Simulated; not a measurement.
# Structure of Ti₆Ge₅

Ti₆Ge₅ (space group Ibam, No. 72), with a = 7.873 Å, b = 16.774 Å and c = 5.164 Å. Cell and atoms were relaxed with PBEsol.

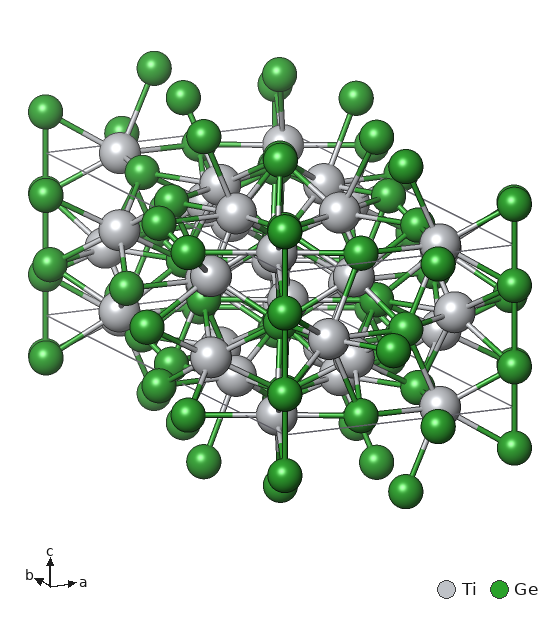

Thin lines mark the conventional cell. Atoms beyond the cell are drawn where they complete the neighbours of those inside.

Of the 24 Ti atoms in the cell, 16 have seven Ge neighbours, 2.47–2.92 Å away, at the corners of a distorted pentagonal bipyramid. The other 8 have six Ge neighbours, four at 2.56–2.62 Å and two at 2.71 Å. The bonds link all atoms into one three-dimensional net.

With 4 formula units in a cell of 682.0 Å³ the density is 6.33 g/cm³. The run says nothing on whether this crystal structure is the stable one.

Run time: 9.8 min on 4 threads of Arm Neoverse V2, shared host (cell relaxation, PBEsol, Ti6Ge5, 22 atoms, k-mesh 8×8×6, cutoff 420 eV).
